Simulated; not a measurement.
Single-point calculation of HfN (charge −4)

System: HfN (2 atoms in the cell, total charge −4).
Method: DFT, PBE, plane waves, PAW, no spin polarisation.

The structure derives from a Materials Project entry. Some settings of this run were made unusual or wrong on purpose. Figures and captions count atoms from 1; the log counts them from 0 in places.

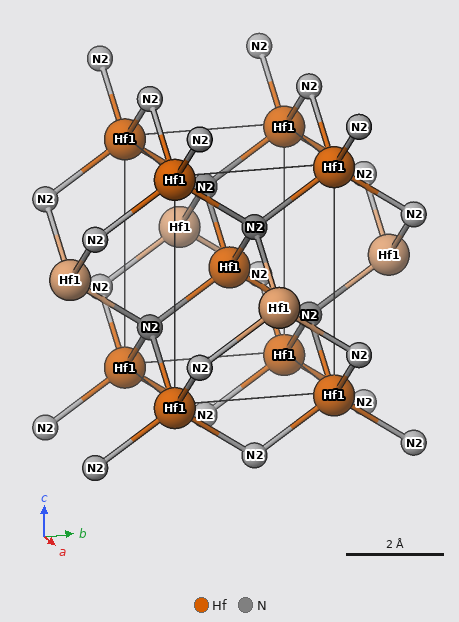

*The input geometry (ball-and-stick view of the cell 2 times as large as that of the calculation, set on its symmetry axes, seen slightly off an axis; neighbours outside the cell are drawn fainter; atoms are numbered from 1 in the order of the input).*

### What the run reported

| quantity | value |
| --- | --- |
| outcome | converged |
| space group (tolerance 0.01 Å) | Imm2 (44) |
| electrons treated | 35 |
| free energy | −16031.2872 eV |
| Fermi energy | 20.221 eV |
| gap on the k-point mesh | none (metallic) |
| pressure | −65.36 GPa |
| largest force (length of the vector) | 0.555 eV/Å |
| hardware | 1 thread of Intel Xeon @ 2.70GHz, 189 GiB of memory available, shared host |
| wall time | 82 s |
| peak memory | 0.67 GiB |

### Diagnosis

The input was spoiled on purpose: a charge that the system can't hold (`total_charge`). The cell cannot bind or give up so many electrons; the background charge dominates. The run converged all the same; its numbers are those of the faulty input and shouldn't be used.

### Input file
```yaml
crystal:
  lattice:
    - [0.0, 2.454822, 2.454822]
    - [2.454822, 0.0, 2.454822]
    - [2.454822, 2.454822, 0.0]
  atoms:
    - { symbol: Hf, position: [0.0152760567, 0.0152760567, -0.0152760567] }
    - { symbol: "N", position: [0.75, 0.75, 0.75] }
basis:
  ecutwfc: 420
kpoints:
  mp_grid: { grid: [16, 16, 16] }
hamiltonian:
  xc: pbe
scf:
  occupations: { method: gaussian, width: 0.15 }
  max_iter: 75
output:
  forces: true
  eigenvalues: true
  stress: true
total_charge: -4
```

Launch command:
```bash
dft run input.yaml --threads 1 --pin off --max-ram 2560MiB --backend cpu --events-out ev --progress --plain --runs-dir out
```

### What the program printed
```
Engine: dft, x86_64-unknown-linux-gnu
Pseudopotentials: kind: paw
Pseudopotential: Hf, paw, valence charge 26, recommended cutoff 420 eV (normal), Hf.paw
Pseudopotential: N, paw, valence charge 5, recommended cutoff 420 eV (normal), N.paw
Functional definition: PBE
  parameter kappa = 0.804
  parameter beta = 0.06672455060314922
  exchange = pbe_x(kappa = kappa, mu = beta*pi^2/3)
  correlation = pbe_c(beta = beta)
Crystal: 2 atoms, lattice volume = 29.586 Å³
Basis set: ecut = 420 eV, 561 PW (Γ), exchange–correlation on 48×48×48 points (8 copies of the dense FFT grid, shifted against one another)
Bands: 22, of which v1, the nominal top of the filled ones, is band 18 counted from 1 (17 counted from 0)
Symmetry: 4 space group operations
Space group: Imm2 (ITA 44), of the structure as read, at distance tolerance 3.1e-5 Å
k-points: 621 of 4096 (time reversal used)
Non-local potential: Hf, projectors of the file, l = 0: 3, l = 1: 2, l = 2: 2, l = 3: 3
Non-local potential: N, projectors of the file, l = 0: 2, l = 1: 2, l = 2: 1
PAW form: soft (Blöchl's): semilocal exchange-correlation on the pseudo side does not see the compensation charge
PAW one-centre angular grid: Hf, 590 points (default); XC on 64 Gauss nodes
PAW one-centre angular grid: N, 110 points (default); XC on 64 Gauss nodes
Initial density: superposition of atomic densities (neutral atoms scaled as one to the charged cell's electrons: chi_scale 0, normalization atom), corrected by the library's trained network
Initial wavefunctions: pseudopotential atomic-orbital guess
Functional: x = pbe(κ = 0.804, μ = 0.2195149727645171), c = pbe(β = 0.06672455060314922)
SCF iter   1: F=—  HF=-16227.896263 eV  |F-HF|=—  |Δ(HF+E_count)|=         —  Δρ=2.72e0  dr2=2.09e3  ethr=1.77e-3  ⟨swp⟩=5.7  Hψ=69910  notcnv=0
preconditioner: auto → Kerker (q_TF=auto, 2.806 Å⁻¹)  [metal: Δε(μ)=0.002 eV  Ē_g=18.168 eV  σ=0.150 eV  W_gap=0.01  n_scr=14 (ndim 8)  ℏωp=39.2 eV  f_vac=0.005  D(μ)=1.83/eV (n_scr^D=14)]
SCF iter   2: F=—  HF=-16147.249575 eV  |F-HF|=—  |Δ(HF+E_count)|=    8.06e1  Δρ=2.87e-1  dr2=1.62e1  ethr=1.77e-3  ⟨swp⟩=6.2  Hψ=96520  notcnv=0  defer=34
SCF iter   3: F=—  HF=-16058.801129 eV  |F-HF|=—  |Δ(HF+E_count)|=    8.84e1  Δρ=1.82e-1  dr2=4.73e0  ethr=1.77e-3  ⟨swp⟩=5.1  Hψ=47580  notcnv=0  defer=6
SCF iter   4: F=—  HF=-16035.297916 eV  |F-HF|=—  |Δ(HF+E_count)|=    2.35e1  Δρ=4.33e-2  dr2=7.12e-1  ethr=1.77e-3  ⟨swp⟩=5.7  Hψ=58347  notcnv=0  defer=65
SCF iter   5: F=—  HF=-16032.512158 eV  |F-HF|=—  |Δ(HF+E_count)|=    2.79e0  Δρ=9.74e-2  dr2=1.46e0  ethr=1.77e-3  ⟨swp⟩=4.1  Hψ=45179  notcnv=0  defer=86
SCF iter   6: F=—  HF=-16032.812458 eV  |F-HF|=—  |Δ(HF+E_count)|=   3.00e-1  Δρ=7.68e-2  dr2=1.02e0  ethr=1.77e-3  ⟨swp⟩=2.1  Hψ=24448  notcnv=0  defer=60
SCF iter   7: F=—  HF=-16031.771781 eV  |F-HF|=—  |Δ(HF+E_count)|=    1.04e0  Δρ=4.12e-2  dr2=3.34e-1  ethr=1.77e-3  ⟨swp⟩=2.0  Hψ=32235  notcnv=0  defer=59
SCF iter   8: F=—  HF=-16031.322704 eV  |F-HF|=—  |Δ(HF+E_count)|=   4.49e-1  Δρ=1.35e-2  dr2=4.19e-2  ethr=9.54e-4  ⟨swp⟩=2.1  Hψ=30178  notcnv=0  defer=63
SCF iter   9: F=—  HF=-16031.294319 eV  |F-HF|=—  |Δ(HF+E_count)|=   2.84e-2  Δρ=6.59e-3  dr2=1.07e-2  ethr=1.20e-4  ⟨swp⟩=2.9  Hψ=28383  notcnv=0  defer=63
SCF iter  10: F=—  HF=-16031.287386 eV  |F-HF|=—  |Δ(HF+E_count)|=   6.93e-3  Δρ=4.16e-4  dr2=3.57e-5  ethr=3.07e-5  ⟨swp⟩=2.0  Hψ=24556  notcnv=0  defer=63
SCF iter  11: F=—  HF=-16031.287253 eV  |F-HF|=—  |Δ(HF+E_count)|=   1.33e-4  Δρ=5.98e-5  dr2=1.42e-6  ethr=1.02e-7  ⟨swp⟩=2.1  Hψ=24761  notcnv=0  defer=63
SCF iter  12: F=-16031.287248 eV  HF=-16031.287248 eV  |F-HF|=3.85e-8  |Δ(HF+E_count)|=   5.20e-6  Δρ=1.03e-5  dr2=3.80e-8  ethr=2.86e-10  ⟨swp⟩=6.7  Hψ=86914  notcnv=0
SCF 1 converged in 12 iterations: F = -16031.287248 eV  dr2 = 3.80e-8
  greatest PAW one-centre occupation: 0.998 electrons in one spin orbital (limit 2), on the Hf atom at site 0 (counted from 0), in its partial waves of l = 3
```

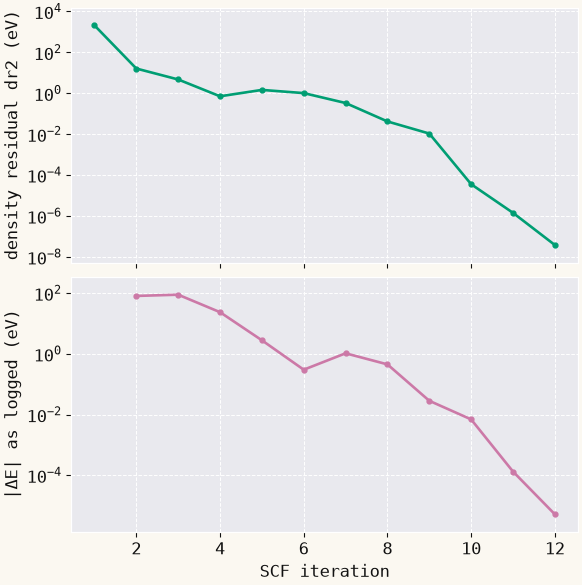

*Convergence of the self-consistent field: density residual dr2 and size of the energy change against the SCF iteration.*

The residual comes down, with one marked jump up, by a factor of about 2, at step 5.

```
SCF converged after 12 iterations
Free energy (F): -16031.287248 eV
Harris-Foulkes:  -16031.287248 eV  (|F-HF|=3.85e-8)
Internal energy: -16031.273021 eV  (E = F + TS)
E sigma→0 (E₀):  -16031.280134 eV
Entropy (-TS):   -0.014227 eV (-7.113 meV/atom)
Fermi energy:    20.221133 eV
--- Per-component energies (eV) ---
  E_band       = 100.261445
  E_kinetic    = 658.669118
  E_local      = -5668.870981  (includes V_loc(G=0)·N_el)
  E_nonlocal   = -1188.486692
  E_hartree    = 2665.344434
  E_xc         = -409.805992
  E_vxc        = -407.797188  (∫ρ·V_xc dr)
  E_paw        = -7069.900956  (= ΣΔE_a)
  E_vpaw       = 1376.056847  (= ΣTr[D̂ρ^β])
  E_aug_tail   = 0.000108  (compensation charges beyond the density's cutoff)
  E_ewald      = -5018.222060
  E_smearing   = -0.014227  (= −TS)
  E_closure    = 0.000000  (closes the sum)
  E_deformation_potential = -97.241801  (in the stress; not in F)
  Σ components = -16031.287248   (vs F -16031.287248, Δ=0.00e0)
--- Forces (eV/Å), atoms counted from 1 ---
  atom   1  Hf     0.00000000     0.00000000    -0.55502450
  atom   2  N      0.00000000    -0.00000000     0.55503151
  max |Σ_I F_I| component: 7.01e-6 eV/Å
--- Stress (GPa, compression-positive) ---
      -65.335576      -9.703794      -0.000000
       -9.703794     -65.335576       0.000000
        0.000000       0.000000     -65.410949
  P = ⅓ Tr σ = -65.3607 GPa (-653.607 kbar)
--- Band table (eV; the first three rows and the last of 621) ---
  k-point 0: bands = ["-43.8039", "-12.4408", "-12.4096", "-12.3775", "0.8747", "6.8076", "6.8087", "6.8112", "6.8235", "6.8736", "6.8759", "6.8776", "11.8681", "11.9187", "12.0337", "15.3511", "19.5830", "19.5934", "23.3027", "23.8657", "24.2367", "29.0551"]
  k-point 1: bands = ["-43.8031", "-12.4437", "-12.4229", "-12.3903", "0.9302", "6.8071", "6.8098", "6.8124", "6.8276", "6.8724", "6.8750", "6.8754", "11.8015", "11.9010", "11.9967", "15.6438", "19.4902", "19.4953", "23.2282", "23.9668", "24.3938", "28.6073"]
  k-point 2: bands = ["-43.8005", "-12.4814", "-12.4521", "-12.4056", "1.0865", "6.8060", "6.8133", "6.8154", "6.8385", "6.8672", "6.8697", "6.8748", "11.4371", "11.9924", "12.0474", "16.3473", "19.2743", "19.2955", "22.9302", "24.3331", "24.7388", "27.5164"]
  k-point 620: bands = ["-43.7724", "-12.9874", "-12.6363", "-12.5723", "2.7277", "6.7742", "6.8150", "6.8172", "6.8243", "6.8673", "6.8685", "6.9164", "9.7537", "13.8111", "13.8744", "15.1591", "19.2053", "21.6679", "22.1180", "22.1346", "26.7066", "28.0900"]
```
